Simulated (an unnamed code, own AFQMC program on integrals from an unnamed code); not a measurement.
# CHB (singlet): quantum Monte Carlo beside coupled cluster at distance B1–C2 = 1.973 Å, 6-31G, part 3 of 4

unnamed code, Gaussian basis, and an in-house AFQMC program on its integrals; all values are calculated; 6-31G, frozen cores. Earlier steps stand in the parts before.

**19. CCSDT(Q) on UHF**

in.yaml

```yaml
crystal:
  periodic: [false, false, false]
  atoms:
    - {symbol: B, position_ang: [0.000000, 0.000000, 0.265288]}
    - {symbol: C, position_ang: [0.000000, 0.000000, -1.707712]}
    - {symbol: H, position_ang: [0.000000, 0.000000, 1.442424]}
basis:
  gaussian: {orbitals: 6-31G}
magnetization: {spin_polarized: true, initial_magnetization: 0}
correlation: {method: ccsdt_q, electrons: outside_noble_gas}
```

Run with:

```bash
$ dft run in.yaml --threads 1 --pin off --events-out ev --progress --plain --max-ram 16896MiB --backend cuda --devices 0, --max-vram 18GiB
```

Log:

```text
Functional definition: HF
  name "HF"
  cite "Fock, Z. Phys. 61, 126 (1930) doi:10.1007/BF01340294"
  parent pbe
  exchange = exact_x
  correlation = 0
444 factors; integrals over basis functions are off by at most 8.6e-8 eV
mean field evaluation 1: about -1707.4369 eV, gradient 8.6e0 eV
mean field evaluation 2: about -1707.4370 eV, gradient 8.5e0 eV
mean field evaluation 4: about -1708.1651 eV, gradient 1.8e0 eV
mean field evaluation 8: about -1708.1933 eV, gradient 5.7e-4 eV
mean field evaluation 16: about -1708.2220 eV, gradient 2.8e-1 eV
mean field evaluation 32: about -1709.5800 eV, gradient 9.8e-4 eV
mean field evaluation 64: about -1709.3204 eV, gradient 2.7e-1 eV
mean field evaluation 96: about -1709.2059 eV, gradient 1.1e-1 eV
mean field evaluation 128: about -1703.3805 eV, gradient 1.8e1 eV
mean field evaluation 160: about -1709.3260 eV, gradient 7.5e-2 eV
mean field evaluation 192: about -1709.5646 eV, gradient 4.2e-1 eV
mean field evaluation 224: about -1707.8898 eV, gradient 1.1e0 eV
mean field evaluation 256: about -1709.5780 eV, gradient 7.8e-2 eV
mean field evaluation 288: about -1709.5800 eV, gradient 5.5e-2 eV
mean field evaluation 320: about -1708.1951 eV, gradient 1.1e-1 eV
mean field evaluation 352: about -1707.2694 eV, gradient 8.1e-1 eV
mean field evaluation 384: about -1707.7150 eV, gradient 5.5e-1 eV
mean field evaluation 416: about -1709.3255 eV, gradient 1.1e-3 eV
mean field evaluation 448: about -1709.5799 eV, gradient 1.4e-3 eV
mean field evaluation 480: about -1708.4118 eV, gradient 2.5e0 eV
mean field evaluation 512: about -1707.2393 eV, gradient 8.4e-1 eV
mean field evaluation 544: about -1707.7286 eV, gradient 3.2e-2 eV
mean field evaluation 576: about -1709.2066 eV, gradient 4.2e-2 eV
mean field evaluation 608: about -1705.7031 eV, gradient 9.3e0 eV
mean field evaluation 640: about -1707.7205 eV, gradient 6.1e-1 eV
mean field evaluation 672: about -1709.2064 eV, gradient 1.1e-2 eV
mean field evaluation 704: about -1706.7550 eV, gradient 1.6e-4 eV
mean field evaluation 736: about -1703.7430 eV, gradient 1.7e1 eV
mean field evaluation 768: about -1709.2958 eV, gradient 6.7e-1 eV
mean field evaluation 800: about -1705.3435 eV, gradient 2.5e-2 eV
mean field evaluation 832: about -1708.7780 eV, gradient 7.9e0 eV
mean field evaluation 864: about -1709.3255 eV, gradient 4.6e-4 eV
mean field evaluation 896: about -1707.0676 eV, gradient 1.1e1 eV
mean field evaluation 928: about -1703.5534 eV, gradient 1.7e1 eV
mean field evaluation 960: about -1699.9315 eV, gradient 1.8e1 eV
mean field evaluation 992: about -1705.3413 eV, gradient 2.9e-1 eV
mean field evaluation 1024: about -1705.2688 eV, gradient 4.7e-4 eV
mean field evaluation 1056: about -1704.7922 eV, gradient 9.1e0 eV
mean field evaluation 1088: about -1706.9917 eV, gradient 9.5e-1 eV
mean field evaluation 1120: about -1706.7067 eV, gradient 4.8e-1 eV
mean field evaluation 1152: about -1706.6006 eV, gradient 1.6e0 eV
mean field evaluation 1184: about -1709.5799 eV, gradient 7.4e-5 eV
mean field evaluation 1216: about -1707.5525 eV, gradient 6.5e0 eV
mean field evaluation 1248: about -1709.2051 eV, gradient 4.1e-1 eV
mean field evaluation 1280: about -1705.2565 eV, gradient 4.2e-1 eV
mean field evaluation 1312: about -1707.2396 eV, gradient 8.9e-1 eV
mean field evaluation 1344: about -1707.7286 eV, gradient 7.3e-4 eV
mean field evaluation 1376: about -1704.1584 eV, gradient 1.4e1 eV
mean field evaluation 1408: about -1708.6056 eV, gradient 8.0e0 eV
mean field evaluation 1440: about -1706.5102 eV, gradient 9.5e-4 eV
mean field evaluation 1472: about -1709.3249 eV, gradient 1.1e-1 eV
mean field evaluation 1504: about -1705.2570 eV, gradient 1.2e0 eV
mean field evaluation 1536: about -1706.7114 eV, gradient 3.0e0 eV
mean field evaluation 1568: about -1706.7284 eV, gradient 4.0e0 eV
mean field evaluation 1600: about -1706.7429 eV, gradient 4.1e-1 eV
mean field evaluation 1632: about -1706.7205 eV, gradient 4.4e-1 eV
mean field evaluation 1664: about -1706.8991 eV, gradient 2.1e0 eV
mean field evaluation 1696: about -1709.5785 eV, gradient 3.5e-2 eV
mean field evaluation 1728: about -1707.5974 eV, gradient 1.6e0 eV
mean field evaluation 1760: about -1706.7541 eV, gradient 2.8e-2 eV
mean field -1709.57995638 eV, -62.8259046019 hartree, gradient 1.1e-7 eV, S^2 1.129502; 32 other end points of the search recorded, 0 dependent functions left out
determinant -1709.57995638 eV, -62.8259046019 hartree, with singles and doubles -1713.09328710 eV, -62.9550171246 hartree
determinant -1709.32546046 eV, -62.8165520494 hartree, with singles and doubles -1712.67716350 eV, -62.9397248642 hartree
determinant -1709.20643114 eV, -62.8121778028 hartree, with singles and doubles -1713.19509686 eV, -62.9587585643 hartree
determinant -1708.63077154 eV, -62.7910227025 hartree, with singles and doubles -1711.52890152 eV, -62.8975270150 hartree
determinant -1708.19328302 eV, -62.7749452961 hartree, with singles and doubles -1712.81951773 eV, -62.9449562859 hartree
determinant -1707.72864425 eV, -62.7578701362 hartree, with singles and doubles -1711.42074995 eV, -62.8935525179 hartree
determinant -1706.98890943 eV, -62.7306853829 hartree, with singles and doubles -1710.24036655 eV, -62.8501742282 hartree
determinant -1706.75502234 eV, -62.7220901908 hartree, with singles and doubles -1711.55367347 eV, -62.8984373673 hartree
determinant -1706.51019569 eV, -62.7130929774 hartree, with singles and doubles -1711.40675746 eV, -62.8930383034 hartree
determinant -1706.45413013 eV, -62.7110326062 hartree, with singles and doubles -1711.34289090 eV, -62.8906912506 hartree
determinant -1709.57995638 eV, -62.8259046019 hartree, with singles and doubles -1713.14718654 eV, -62.9569978925 hartree
determinant -1709.32546046 eV, -62.8165520494 hartree, with singles and doubles -1712.83058879 eV, -62.9453631399 hartree
determinant -1709.20643114 eV, -62.8121778028 hartree, with singles and doubles -1713.20980534 eV, -62.9592990910 hartree
determinant -1708.19328302 eV, -62.7749452961 hartree, with singles and doubles -1712.81959499 eV, -62.9449591249 hartree
2 core orbitals not correlated: weight in the atoms' cores, before any rotation towards them, 1.000 or more for the frozen orbitals, at most 0.000 for the correlated occupied ones
reference -1709.20643114 eV, -62.8121778028 hartree; 4, 4 occupied and 14, 14 virtual orbitals, 444 factors
second order -2.88117266 eV of doubles, -0.00000000 eV of singles
cycle   1  -3.31286360 eV  change   -4.3e-1 eV  update   1.4e-1
cycle   2  -3.77034995 eV  change   -4.6e-1 eV  update   7.8e-2
cycle   3  -4.23121525 eV  change   -4.6e-1 eV  update   6.6e-2
cycle   4  -4.21115835 eV  change    2.0e-2 eV  update   2.9e-2
cycle   5  -4.26985694 eV  change   -5.9e-2 eV  update   2.0e-2
cycle   6  -4.29690939 eV  change   -2.7e-2 eV  update   1.4e-2
cycle   7  -4.29175857 eV  change    5.2e-3 eV  update   1.2e-2
cycle   8  -4.30038451 eV  change   -8.6e-3 eV  update   1.2e-2
cycle   9  -4.33569831 eV  change   -3.5e-2 eV  update   1.1e-2
cycle  10  -4.37796357 eV  change   -4.2e-2 eV  update   1.0e-2
cycle  11  -4.45459136 eV  change   -7.7e-2 eV  update   7.7e-3
cycle  12  -4.45051027 eV  change    4.1e-3 eV  update   3.8e-3
cycle  13  -4.46208833 eV  change   -1.2e-2 eV  update   2.2e-3
cycle  14  -4.46318603 eV  change   -1.1e-3 eV  update   1.1e-3
cycle  15  -4.46417530 eV  change   -9.9e-4 eV  update   6.6e-4
cycle  16  -4.46405974 eV  change    1.2e-4 eV  update   4.4e-4
cycle  17  -4.46403525 eV  change    2.4e-5 eV  update   2.8e-4
cycle  18  -4.46374871 eV  change    2.9e-4 eV  update   1.8e-4
cycle  19  -4.46400144 eV  change   -2.5e-4 eV  update   1.2e-4
cycle  20  -4.46409815 eV  change   -9.7e-5 eV  update   6.2e-5
cycle  21  -4.46412878 eV  change   -3.1e-5 eV  update   3.6e-5
cycle  22  -4.46413948 eV  change   -1.1e-5 eV  update   2.0e-5
cycle  23  -4.46412772 eV  change    1.2e-5 eV  update   1.2e-5
cycle  24  -4.46413282 eV  change   -5.1e-6 eV  update   5.5e-6
cycle  25  -4.46413752 eV  change   -4.7e-6 eV  update   3.0e-6
cycle  26  -4.46414142 eV  change   -3.9e-6 eV  update   1.6e-6
cycle  27  -4.46414353 eV  change   -2.1e-6 eV  update   8.6e-7
cycle  28  -4.46414523 eV  change   -1.7e-6 eV  update   5.2e-7
cycle  29  -4.46414610 eV  change   -8.7e-7 eV  update   2.8e-7
cycle  30  -4.46414641 eV  change   -3.2e-7 eV  update   2.4e-7
cycle  31  -4.46414647 eV  change   -6.0e-8 eV  update   2.4e-7
cycle  32  -4.46414696 eV  change   -4.9e-7 eV  update   1.7e-7
cycle  33  -4.46414733 eV  change   -3.7e-7 eV  update   1.4e-7
perturbative correction -0.09348525 eV, -0.0034355197 hartree
WARN: the results are in doubt because among natural orbitals full CI differs from the method by +0.544 eV
Total energy: -1713.76406373 eV, -62.9796677110 hartree
In doubt: among natural orbitals full CI differs from the method by +0.544 eV
```

Run time: 4.9 s. Hardware: 1 × NVIDIA H100 80GB HBM3 with 1 thread of AMD EPYC 7R13 (Zen 3), shared host; peak host memory 1.5 GiB.

From the report: ⟨S²⟩ of the determinant 1.000 (pure singlet: 0.00); correlation -4.5576 eV; T1 0.073; largest double amplitude 0.52. The determinant is far from a pure spin state, so its energy mixes those of several spin states (harmless only where they are near-degenerate, as at dissociation). Mind the lines of doubt at the end of the log.

**20. CCSDTQ on UHF**

in.yaml, as its differences from that of step 19:

```diff
@@ -9,2 +9,2 @@
 magnetization: {spin_polarized: true, initial_magnetization: 0}
-correlation: {method: ccsdt_q, electrons: outside_noble_gas}
+correlation: {method: ccsdtq, electrons: outside_noble_gas}
```

Same command.

Log:

```text
Functional definition: HF
  name "HF"
  cite "Fock, Z. Phys. 61, 126 (1930) doi:10.1007/BF01340294"
  parent pbe
  exchange = exact_x
  correlation = 0
444 factors; integrals over basis functions are off by at most 8.6e-8 eV
mean field evaluation 1: about -1707.4369 eV, gradient 8.6e0 eV
mean field evaluation 2: about -1707.4370 eV, gradient 8.5e0 eV
mean field evaluation 4: about -1708.1651 eV, gradient 1.8e0 eV
mean field evaluation 8: about -1708.1933 eV, gradient 5.7e-4 eV
mean field evaluation 16: about -1708.2220 eV, gradient 2.8e-1 eV
mean field evaluation 32: about -1709.5800 eV, gradient 9.8e-4 eV
mean field evaluation 64: about -1709.3204 eV, gradient 2.7e-1 eV
mean field evaluation 96: about -1709.2059 eV, gradient 1.1e-1 eV
mean field evaluation 128: about -1703.3805 eV, gradient 1.8e1 eV
mean field evaluation 160: about -1709.3260 eV, gradient 7.5e-2 eV
mean field evaluation 192: about -1709.5646 eV, gradient 4.2e-1 eV
mean field evaluation 224: about -1707.8898 eV, gradient 1.1e0 eV
mean field evaluation 256: about -1709.5780 eV, gradient 7.8e-2 eV
mean field evaluation 288: about -1709.5800 eV, gradient 5.5e-2 eV
mean field evaluation 320: about -1708.1951 eV, gradient 1.1e-1 eV
mean field evaluation 352: about -1707.2694 eV, gradient 8.1e-1 eV
mean field evaluation 384: about -1707.7150 eV, gradient 5.5e-1 eV
mean field evaluation 416: about -1709.3255 eV, gradient 1.1e-3 eV
mean field evaluation 448: about -1709.5799 eV, gradient 1.4e-3 eV
mean field evaluation 480: about -1708.4118 eV, gradient 2.5e0 eV
mean field evaluation 512: about -1707.2393 eV, gradient 8.4e-1 eV
mean field evaluation 544: about -1707.7286 eV, gradient 3.2e-2 eV
mean field evaluation 576: about -1709.2066 eV, gradient 4.2e-2 eV
mean field evaluation 608: about -1705.7031 eV, gradient 9.3e0 eV
mean field evaluation 640: about -1707.7205 eV, gradient 6.1e-1 eV
mean field evaluation 672: about -1709.2064 eV, gradient 1.1e-2 eV
mean field evaluation 704: about -1706.7550 eV, gradient 1.6e-4 eV
mean field evaluation 736: about -1703.7430 eV, gradient 1.7e1 eV
mean field evaluation 768: about -1709.2958 eV, gradient 6.7e-1 eV
mean field evaluation 800: about -1705.3435 eV, gradient 2.5e-2 eV
mean field evaluation 832: about -1708.7780 eV, gradient 7.9e0 eV
mean field evaluation 864: about -1709.3255 eV, gradient 4.6e-4 eV
mean field evaluation 896: about -1707.0676 eV, gradient 1.1e1 eV
mean field evaluation 928: about -1703.5534 eV, gradient 1.7e1 eV
mean field evaluation 960: about -1699.9315 eV, gradient 1.8e1 eV
mean field evaluation 992: about -1705.3413 eV, gradient 2.9e-1 eV
mean field evaluation 1024: about -1705.2688 eV, gradient 4.7e-4 eV
mean field evaluation 1056: about -1704.7922 eV, gradient 9.1e0 eV
mean field evaluation 1088: about -1706.9917 eV, gradient 9.5e-1 eV
mean field evaluation 1120: about -1706.7067 eV, gradient 4.8e-1 eV
mean field evaluation 1152: about -1706.6006 eV, gradient 1.6e0 eV
mean field evaluation 1184: about -1709.5799 eV, gradient 7.4e-5 eV
mean field evaluation 1216: about -1707.5525 eV, gradient 6.5e0 eV
mean field evaluation 1248: about -1709.2051 eV, gradient 4.1e-1 eV
mean field evaluation 1280: about -1705.2565 eV, gradient 4.2e-1 eV
mean field evaluation 1312: about -1707.2396 eV, gradient 8.9e-1 eV
mean field evaluation 1344: about -1707.7286 eV, gradient 7.3e-4 eV
mean field evaluation 1376: about -1704.1584 eV, gradient 1.4e1 eV
mean field evaluation 1408: about -1708.6056 eV, gradient 8.0e0 eV
mean field evaluation 1440: about -1706.5102 eV, gradient 9.5e-4 eV
mean field evaluation 1472: about -1709.3249 eV, gradient 1.1e-1 eV
mean field evaluation 1504: about -1705.2570 eV, gradient 1.2e0 eV
mean field evaluation 1536: about -1706.7114 eV, gradient 3.0e0 eV
mean field evaluation 1568: about -1706.7284 eV, gradient 4.0e0 eV
mean field evaluation 1600: about -1706.7429 eV, gradient 4.1e-1 eV
mean field evaluation 1632: about -1706.7205 eV, gradient 4.4e-1 eV
mean field evaluation 1664: about -1706.8991 eV, gradient 2.1e0 eV
mean field evaluation 1696: about -1709.5785 eV, gradient 3.5e-2 eV
mean field evaluation 1728: about -1707.5974 eV, gradient 1.6e0 eV
mean field evaluation 1760: about -1706.7541 eV, gradient 2.8e-2 eV
mean field -1709.57995638 eV, -62.8259046019 hartree, gradient 1.1e-7 eV, S^2 1.129502; 32 other end points of the search recorded, 0 dependent functions left out
determinant -1709.57995638 eV, -62.8259046019 hartree, with singles and doubles -1713.09328710 eV, -62.9550171246 hartree
determinant -1709.32546046 eV, -62.8165520494 hartree, with singles and doubles -1712.67716350 eV, -62.9397248642 hartree
determinant -1709.20643114 eV, -62.8121778028 hartree, with singles and doubles -1713.19509686 eV, -62.9587585643 hartree
determinant -1708.63077154 eV, -62.7910227025 hartree, with singles and doubles -1711.52890152 eV, -62.8975270150 hartree
determinant -1708.19328302 eV, -62.7749452961 hartree, with singles and doubles -1712.81951773 eV, -62.9449562859 hartree
determinant -1707.72864425 eV, -62.7578701362 hartree, with singles and doubles -1711.42074995 eV, -62.8935525179 hartree
determinant -1706.98890943 eV, -62.7306853829 hartree, with singles and doubles -1710.24036655 eV, -62.8501742282 hartree
determinant -1706.75502234 eV, -62.7220901908 hartree, with singles and doubles -1711.55367347 eV, -62.8984373673 hartree
determinant -1706.51019569 eV, -62.7130929774 hartree, with singles and doubles -1711.40675746 eV, -62.8930383034 hartree
determinant -1706.45413013 eV, -62.7110326062 hartree, with singles and doubles -1711.34289090 eV, -62.8906912506 hartree
determinant -1709.57995638 eV, -62.8259046019 hartree, with singles and doubles -1713.14718654 eV, -62.9569978925 hartree
determinant -1709.32546046 eV, -62.8165520494 hartree, with singles and doubles -1712.83058879 eV, -62.9453631399 hartree
determinant -1709.20643114 eV, -62.8121778028 hartree, with singles and doubles -1713.20980534 eV, -62.9592990910 hartree
determinant -1708.19328302 eV, -62.7749452961 hartree, with singles and doubles -1712.81959499 eV, -62.9449591249 hartree
2 core orbitals not correlated: weight in the atoms' cores, before any rotation towards them, 1.000 or more for the frozen orbitals, at most 0.000 for the correlated occupied ones
reference -1709.20643114 eV, -62.8121778028 hartree; 4, 4 occupied and 14, 14 virtual orbitals, 444 factors
second order -2.88117266 eV of doubles, -0.00000000 eV of singles
cycle   1  -3.31286548 eV  change   -4.3e-1 eV  update   1.4e-1
cycle   2  -3.77855237 eV  change   -4.7e-1 eV  update   8.0e-2
cycle   3  -4.23968252 eV  change   -4.6e-1 eV  update   6.8e-2
cycle   4  -4.22593735 eV  change    1.4e-2 eV  update   3.0e-2
cycle   5  -4.29100568 eV  change   -6.5e-2 eV  update   2.2e-2
cycle   6  -4.32751555 eV  change   -3.7e-2 eV  update   1.5e-2
cycle   7  -4.32291292 eV  change    4.6e-3 eV  update   1.4e-2
cycle   8  -4.32499410 eV  change   -2.1e-3 eV  update   1.3e-2
cycle   9  -4.33659133 eV  change   -1.2e-2 eV  update   1.2e-2
cycle  10  -4.35616181 eV  change   -2.0e-2 eV  update   1.2e-2
cycle  11  -4.46811830 eV  change   -1.1e-1 eV  update   1.2e-2
cycle  12  -4.52189902 eV  change   -5.4e-2 eV  update   8.0e-3
cycle  13  -4.52394574 eV  change   -2.0e-3 eV  update   5.8e-3
cycle  14  -4.53416742 eV  change   -1.0e-2 eV  update   4.1e-3
cycle  15  -4.52956266 eV  change    4.6e-3 eV  update   3.5e-3
cycle  16  -4.53160962 eV  change   -2.0e-3 eV  update   3.2e-3
cycle  17  -4.54226768 eV  change   -1.1e-2 eV  update   2.9e-3
cycle  18  -4.53809803 eV  change    4.2e-3 eV  update   1.9e-3
cycle  19  -4.55415009 eV  change   -1.6e-2 eV  update   1.6e-3
cycle  20  -4.55021886 eV  change    3.9e-3 eV  update   7.7e-4
cycle  21  -4.55208532 eV  change   -1.9e-3 eV  update   3.3e-4
cycle  22  -4.55187687 eV  change    2.1e-4 eV  update   1.4e-4
cycle  23  -4.55182447 eV  change    5.2e-5 eV  update   7.9e-5
cycle  24  -4.55191690 eV  change   -9.2e-5 eV  update   4.7e-5
cycle  25  -4.55194490 eV  change   -2.8e-5 eV  update   3.3e-5
cycle  26  -4.55198607 eV  change   -4.1e-5 eV  update   2.3e-5
cycle  27  -4.55200008 eV  change   -1.4e-5 eV  update   1.1e-5
cycle  28  -4.55200240 eV  change   -2.3e-6 eV  update   6.5e-6
cycle  29  -4.55200083 eV  change    1.6e-6 eV  update   4.3e-6
cycle  30  -4.55200334 eV  change   -2.5e-6 eV  update   3.0e-6
cycle  31  -4.55200189 eV  change    1.4e-6 eV  update   1.7e-6
cycle  32  -4.55200227 eV  change   -3.8e-7 eV  update   1.2e-6
cycle  33  -4.55200234 eV  change   -7.1e-8 eV  update   5.3e-7
WARN: the results are in doubt because among natural orbitals full CI differs from the method by +0.555 eV
Total energy: -1713.75843349 eV, -62.9794608035 hartree
In doubt: among natural orbitals full CI differs from the method by +0.555 eV
```

Wall time 15 s (1 × NVIDIA H100 80GB HBM3 with 1 thread of AMD EPYC 7R13 (Zen 3), shared host); peak host memory 1.5 GiB.

From the report: ⟨S²⟩ of the determinant 1.000 (pure singlet: 0.00); correlation -4.5520 eV; T1 0.069; largest double amplitude 0.68. The determinant is far from a pure spin state, so its energy mixes those of several spin states (harmless only where they are near-degenerate, as at dissociation). Mind the lines of doubt at the end of the log.

**21. Phaseless AFQMC, CISD trial on UHF**

It reads the integrals that the CCSD(T) run on this determinant wrote.

Run with:

```bash
$ afqmc ham --method phaseless --trial cisd --walkers 4000 --populations 20 --least-time 60 --time-step 0.005 --steps-per-block 50 --equilibration-blocks 40 --max-blocks 4000 --target-error 0.00034 --factor-cut 1e-05 --start spin_pure --seed 8625 --release-times 0.24,0.51,0.99,1.62,2.4 --release-step 0.03 --release-every 3 --taylor-order 6
```

Log:

```text
orbitals 18  electrons 4 4  factors 104 of 285
reference energy -62.81217667 Eh
CCSD correlation -0.14712054 Eh in 16 cycles, weight of the determinant in the CISD state 0.7573
energy of the start -62.975720 Eh
 block  time / (1/Eh)  mean weight  energy / Eh
     1     0.250  0.9992  -62.964620
     2     0.500  0.9996  -62.959191
     3     0.750  0.9997  -62.956468
     4     1.000  0.9999  -62.955618
     5     1.250  0.9999  -62.955140
     6     1.500  0.9997  -62.954810
     7     1.750  0.9997  -62.954442
     8     2.000  1.0002  -62.955106
     9     2.250  0.9995  -62.954627
    10     2.500  0.9996  -62.954946
    11     2.750  1.0003  -62.955270
    13     3.250  0.9999  -62.955352
    15     3.750  1.0002  -62.955735
    17     4.250  0.9999  -62.955309
    19     4.750  1.0001  -62.956561
    21     5.250  1.0002  -62.956766
    23     5.750  1.0000  -62.956381
    25     6.250  0.9999  -62.955556
    27     6.750  0.9999  -62.955996
    29     7.250  1.0000  -62.954983
    31     7.750  1.0000  -62.956740
    33     8.250  1.0001  -62.955159
    35     8.750  1.0000  -62.957003
    37     9.250  0.9997  -62.956763
    39     9.750  1.0000  -62.955062
    41    10.250  0.9998  -62.956511
    43    10.750  1.0001  -62.954826
    45    11.250  0.9998  -62.955751
    47    11.750  0.9999  -62.953927
    49    12.250  1.0001  -62.957166
    51    12.750  0.9997  -62.954964
    53    13.250  1.0000  -62.955430
    55    13.750  0.9998  -62.954818
    57    14.250  0.9998  -62.955431
    59    14.750  0.9999  -62.956004
    61    15.250  0.9999  -62.955670
    63    15.750  0.9999  -62.955921
    65    16.250  0.9999  -62.955377
    67    16.750  1.0001  -62.955878
    69    17.250  1.0002  -62.954920
    71    17.750  1.0004  -62.955968
    73    18.250  1.0002  -62.957774
    75    18.750  1.0003  -62.955976
    77    19.250  1.0001  -62.954723
    79    19.750  0.9998  -62.955676
    81    20.250  1.0002  -62.956168
    83    20.750  0.9999  -62.956164
    85    21.250  0.9999  -62.956488
    87    21.750  1.0000  -62.956389
    89    22.250  0.9997  -62.955547
error from the spread of 20 populations
released: time / (1/Eh)  energy / Eh  error  mean overlap
  0.24  -62.955338  0.001344  0.9976
  0.51  -62.955985  0.000509  0.9948
  0.99  -62.956249  0.000791  0.9953
  1.62  -62.957039  0.000404  0.9946
  2.40  -62.957700  0.002509  0.9933
energy -62.955606 +/- 0.000192 Eh
```

Hardware: 1 × NVIDIA H100 80GB HBM3 with 2 threads of AMD EPYC 7R13 (Zen 3), shared host.

Energy -1713.1093 ± 0.0052 eV. Caveats: constraint bias not in the error; large difference.

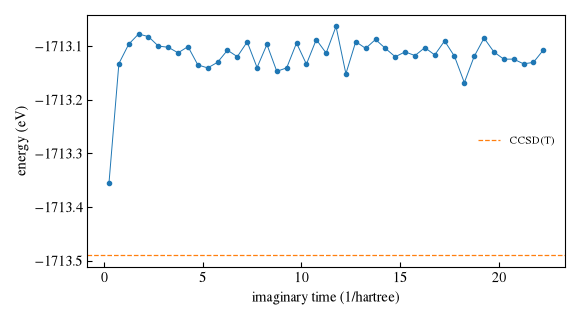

Block energies along the walk.

(Part 3 of 4 ends here.)
